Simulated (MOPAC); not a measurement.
**RM1 run of C3H4N2 (imidazole)**

What is the adiabatic ionisation energy of C3H4N2 (imidazole) at RM1? 

Program for the calculation: MOPAC 23.2.5.

4 further runs of the same task are left out: 4 set aside as unsound or not needed.

**Measured values to compare with.**

From CRC Handbook of Chemistry and Physics, for the gas at 298.15 K: heat of formation 31.8 kcal/mol.

The runs below are set against these values where they give the same quantity.

## 1. The structure to begin with

C3H4N2 has 9 atoms, charge 0, and is taken as a singlet. SMILES: `c1c[nH]cn1`. All atoms were displaced at random from a relaxed shape. The run starts from this shape.

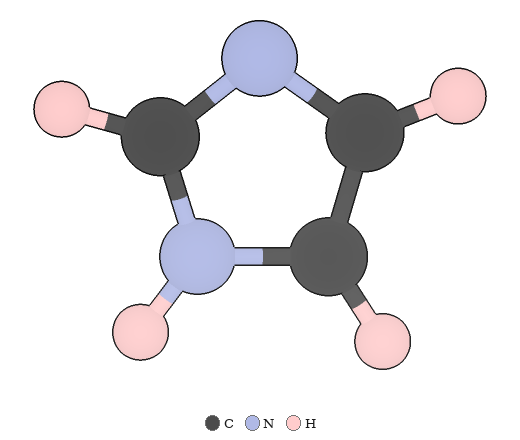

Viewed from a chosen angle; carbon dark grey, nitrogen light blue, hydrogen pink.

## 2. A structure relaxation at RM1

File c3h4n2.mop:

```
RM1 GRADIENTS MULLIK CYCLES=300 DISP GNORM=0.02 EF AUX(PRECISION=6) THREADS=1
RM1 optimise

C      0.000374     1.165550    -0.464781
C      0.700813    -0.009745    -0.719494
N      0.192843    -0.935500     0.168907
C     -0.772682    -0.320023     0.891817
N     -0.927490     0.957374     0.525315
H      0.097614     2.086396    -0.970869
H      1.504767    -0.237338    -1.399323
H      0.502501    -1.886836     0.273010
H     -1.346553    -0.819811     1.660378
```

The run is started by

```sh
$ mopac c3h4n2.mop
```

c3h4n2.out, cut to the lines that bear on the results:

```text
MOPAC v23.2.5
RM1 CALCULATION RESULTS
[...]
 *  GNORM      - EXIT WHEN GRADIENT NORM DROPS BELOW 0.020
[...]
           Empirical Formula: C3 H4 N2  =     9 atoms
      MOLECULAR POINT GROUP   :   Cs
[...]
 CYCLE:     1 TIME:   0.000 TIME LEFT:  2.00D  GRAD.:    94.764 HEAT:  30.84008
[...]
 CYCLE:    37 TIME:   0.000 TIME LEFT:  2.00D  GRAD.:     0.035 HEAT:  27.95031
[...]
     SCF FIELD WAS ACHIEVED
[...]
                              SUM =         27.95031 KCAL/MOL = FINAL HEAT OF FORMATION
          TOTAL ENERGY            =       -851.47717 EV
          ELECTRONIC ENERGY       =      -2795.37099 EV
          CORE-CORE REPULSION     =       1943.89382 EV
          COSMO AREA              =        101.11 SQUARE ANGSTROMS
          COSMO VOLUME            =         86.19 CUBIC ANGSTROMS
          GRADIENT NORM           =          0.03521          =       0.01174 PER ATOM
          IONIZATION POTENTIAL    =          9.176241 EV
          HOMO LUMO ENERGIES (EV) =         -9.176  1.095
          NO. OF FILLED LEVELS    =         13
          MOLECULAR WEIGHT        =         68.0780         POINT GROUP:  Cs
[...]
                             CARTESIAN COORDINATES
   1    C        0.003501966     1.165562934    -0.485039065
   2    C        0.715498036    -0.007405532    -0.720906435
   3    N        0.206096676    -0.953389107     0.169815311
   4    C       -0.795371423    -0.323569085     0.913743942
   5    N       -0.935463225     0.967222532     0.531396085
   6    H        0.108248237     2.126572826    -0.978544820
   7    H        1.509703711    -0.219686086    -1.428080143
   8    H        0.513295188    -1.910187273     0.249785733
   9    H       -1.375769103    -0.820193665     1.693094503
           Empirical Formula: C3 H4 N2  =     9 atoms
      MOLECULAR POINT GROUP   :   Cs
[...]
              NET ATOMIC CHARGES AND DIPOLE CONTRIBUTIONS
  ATOM NO.   TYPE          CHARGE      No. of ELECS.   s-Pop       p-Pop
    1          C          -0.088815        4.0888     1.18651     2.90231
    2          C          -0.125490        4.1255     1.18516     2.94033
    3          N          -0.262031        5.2620     1.48922     3.77281
    4          C           0.014629        3.9854     1.19153     2.79384
    5          N          -0.262329        5.2623     1.78917     3.47315
    6          H           0.151490        0.8485     0.84851
    7          H           0.150455        0.8495     0.84954
    8          H           0.257281        0.7427     0.74272
    9          H           0.164811        0.8352     0.83519
 DIPOLE           X         Y         Z       TOTAL
 POINT-CHG.     1.146    -2.156    -0.273     2.456
 HYBRID         0.705    -1.143    -0.241     1.364
 SUM            1.850    -3.299    -0.514     3.817
[...]
 * JOB ENDED NORMALLY *
[...]
```

It took 0.1 s on 1 thread of Arm Neoverse N1, shared host.

Step by step:

| step | energy from the first frame kept (eV) | largest force (eV/Å) |
| --- | --- | --- |
| 0 | 0.0000 | 2.4663 |
| 2 | -0.1074 | 0.8758 |
| 4 | -0.1201 | 0.6667 |
| 6 | -0.1238 | 0.2231 |
| 8 | -0.1246 | 0.1007 |
| 10 | -0.1251 | 0.0476 |
| 12 | -0.1251 | 0.1002 |
| 14 | -0.1253 | 0.0162 |
| 16 | -0.1253 | 0.0052 |
| 18 | -0.1253 | 0.0034 |
| 20 | -0.1253 | 0.0028 |
| 22 | -0.1253 | 0.0014 |
| 24 | -0.1253 | 0.0009 |
| 26 | -0.1253 | 0.0009 |
| 28 | -0.1253 | 0.0007 |
| 30 | -0.1253 | 0.0009 |
| 32 | -0.1253 | 0.0007 |
| 34 | -0.1253 | 0.0008 |
| 36 | -0.1253 | 0.0010 |

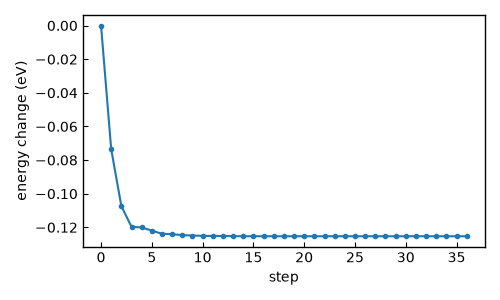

Energy along the run.

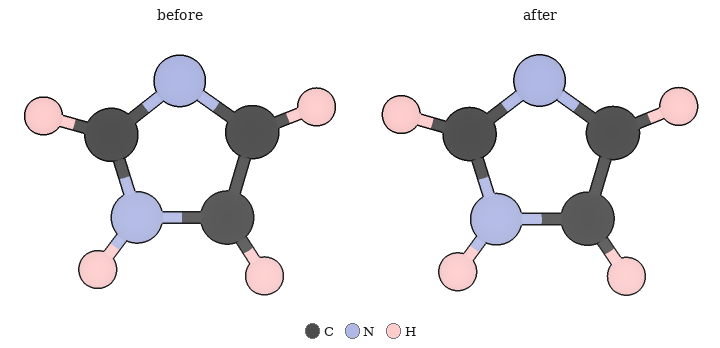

Before and after, at one scale.

After the run. Bond lengths: C1–C2 1.392 Å, C2–N3 1.396 Å, N3–C4 1.398 Å, C1–N5 1.398 Å, C4–N5 1.353 Å, C1–H6 1.085 Å, C2–H7 1.084 Å, N3–H8 1.008 Å, C4–H9 1.091 Å. Some angles: C1–C2–N3 106.0°, C2–C1–N5 110.3°, C2–N3–C4 107.2°, N3–C4–N5 110.7°, C1–N5–C4 105.7°, C1–C2–H7 130.5°, N3–C2–H7 123.4°, C2–C1–H6 128.3°, N5–C1–H6 121.4°, C2–N3–H8 125.6°.

## 3. The doublet cation: a geometry optimisation at RM1

File input.mop:

```
RM1 UHF DISP DOUBLET GNORM=0.05 CYCLES=300 CHARGE=1 THREADS=1 AUX(PRECISION=6)
RM1 optimise

C 0.003502 1 1.165563 1 -0.485039 1
C 0.715498 1 -0.007406 1 -0.720906 1
N 0.206097 1 -0.953389 1 0.169815 1
C -0.795371 1 -0.323569 1 0.913744 1
N -0.935463 1 0.967223 1 0.531396 1
H 0.108248 1 2.126573 1 -0.978545 1
H 1.509704 1 -0.219686 1 -1.428080 1
H 0.513295 1 -1.910187 1 0.249786 1
H -1.375769 1 -0.820194 1 1.693095 1
```

The run is started by

```sh
$ mopac input.mop
```

input.out, cut to the lines that bear on the results:

```text
MOPAC v23.2.5
RM1 CALCULATION RESULTS
[...]
 *  GNORM      - EXIT WHEN GRADIENT NORM DROPS BELOW 0.050
[...]
           Empirical Formula: C3 H4 N2  =     9 atoms
      MOLECULAR POINT GROUP   :   Cs
[...]
 CYCLE:     1 TIME:   0.008 TIME LEFT:  2.00D  GRAD.:   160.874 HEAT:  232.0541
[...]
 CYCLE:    25 TIME:   0.000 TIME LEFT:  2.00D  GRAD.:     0.037 HEAT:  225.2378
[...]
     SCF FIELD WAS ACHIEVED
[...]
                              SUM =        225.23776 KCAL/MOL = FINAL HEAT OF FORMATION
          TOTAL ENERGY            =       -842.92198 EV
          ELECTRONIC ENERGY       =      -2769.83952 EV
          CORE-CORE REPULSION     =       1926.91754 EV
          COSMO AREA              =        101.51 SQUARE ANGSTROMS
          COSMO VOLUME            =         86.65 CUBIC ANGSTROMS
          GRADIENT NORM           =          0.03661          =       0.01220 PER ATOM
          IONIZATION POTENTIAL    =         16.069250 EV
          ALPHA SOMO LUMO (EV)    =        -16.069 -6.237
          BETA  SOMO LUMO (EV)    =        -17.332 -7.921
          NO. OF ALPHA ELECTRONS  =         13
          NO. OF BETA  ELECTRONS  =         12
          MOLECULAR WEIGHT        =         68.0780         POINT GROUP:  Cs
[...]
              NET ATOMIC CHARGES AND DIPOLE CONTRIBUTIONS
  ATOM NO.   TYPE          CHARGE      No. of ELECS.   s-Pop       p-Pop
    1          C           0.092911        3.9071     1.24078     2.66631
    2          C           0.102804        3.8972     1.24416     2.65304
    3          N          -0.229851        5.2299     1.50426     3.72559
    4          C           0.204228        3.7958     1.24617     2.54961
    5          N          -0.191140        5.1911     1.79190     3.39924
    6          H           0.227578        0.7724     0.77242
    7          H           0.225713        0.7743     0.77429
    8          H           0.329177        0.6708     0.67082
    9          H           0.238581        0.7614     0.76142
 DIPOLE           X         Y         Z       TOTAL
 POINT-CHG.     1.914    -2.221    -1.012     3.101
 HYBRID         0.685    -1.083    -0.245     1.304
 SUM            2.598    -3.304    -1.257     4.387
[...]
                    (S**2)  =    0.816456
[...]
 * JOB ENDED NORMALLY *
[...]
```

Run time: 0.1 s. Hardware: 1 thread of Arm Neoverse N1, shared host.

Steps, from the record of the run:

| step | energy from the first frame kept (eV) | largest force (eV/Å) |
| --- | --- | --- |
| 0 | 0.0000 | 4.5080 |
| 1 | -0.2361 | 1.3603 |
| 2 | -0.2745 | 1.0318 |
| 3 | -0.2919 | 0.4320 |
| 4 | -0.2936 | 0.2691 |
| 5 | -0.2949 | 0.1036 |
| 6 | -0.2952 | 0.1018 |
| 7 | -0.2952 | 0.1477 |
| 8 | -0.2954 | 0.0783 |
| 9 | -0.2950 | 0.1552 |
| 10 | -0.2955 | 0.0626 |
| 11 | -0.2955 | 0.0615 |
| 12 | -0.2955 | 0.0287 |
| 13 | -0.2956 | 0.0166 |
| 14 | -0.2956 | 0.0074 |
| 15 | -0.2956 | 0.0065 |
| 16 | -0.2956 | 0.0045 |
| 17 | -0.2956 | 0.0022 |
| 18 | -0.2956 | 0.0019 |
| 19 | -0.2956 | 0.0013 |
| 20 | -0.2956 | 0.0016 |
| 21 | -0.2956 | 0.0026 |
| 22 | -0.2956 | 0.0015 |
| 23 | -0.2956 | 0.0014 |
| 24 | -0.2956 | 0.0010 |

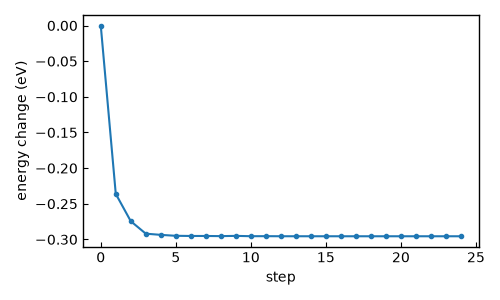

Energy along the run.

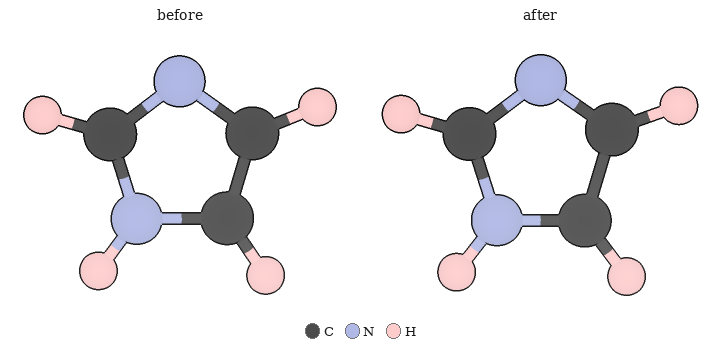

Before and after, at one scale.

After the run. Bond lengths: C1–C2 1.493 Å, C2–N3 1.356 Å, N3–C4 1.430 Å, C1–N5 1.352 Å, C4–N5 1.384 Å, C1–H6 1.098 Å, C2–H7 1.098 Å, N3–H8 1.026 Å, C4–H9 1.104 Å. Some angles: C1–C2–N3 105.5°, C2–C1–N5 109.5°, C2–N3–C4 108.0°, N3–C4–N5 110.1°, C1–N5–C4 106.9°, C1–C2–H7 127.8°, N3–C2–H7 126.7°, C2–C1–H6 125.8°, N5–C1–H6 124.7°, C2–N3–H8 126.6°.

## 4. Summary of results

At RM1:

```
                                                               quantity           value
                                    run 1, RM1: total energy at the end    -31.29121 Eh
                                              run 1, RM1: dipole moment          3.82 D
                                                run 1, RM1: HOMO energy        -9.18 eV
                                                run 1, RM1: LUMO energy         1.09 eV
                                              run 1, RM1: HOMO–LUMO gap        10.27 eV
                                          run 1, RM1: heat of formation   28.0 kcal/mol
                                doublet cation: total energy at the end    -30.97681 Eh
                             doublet cation: HOMO energy (over α and β)       -16.07 eV
                             doublet cation: LUMO energy (over α and β)        -7.92 eV
                                      doublet cation: heat of formation  225.2 kcal/mol
                                                   doublet cation: ⟨S²⟩           0.816
adiabatic ionisation energy (to the doublet cation, no zero-point term)        8.555 eV
```

**Reading.** The adiabatic ionisation energy (to the doublet cation, no zero-point term) is 8.56 eV (825 kJ/mol). The optimisation (run 1, RM1) took 36 steps and changed the energy by -0.125 eV. The measured heat of formation at 298 K is 31.8 kcal/mol (CRC Handbook of Chemistry and Physics); the method is off by -3.8 kcal/mol. The optimisation (doublet cation) took 24 steps and changed the energy by -0.296 eV.
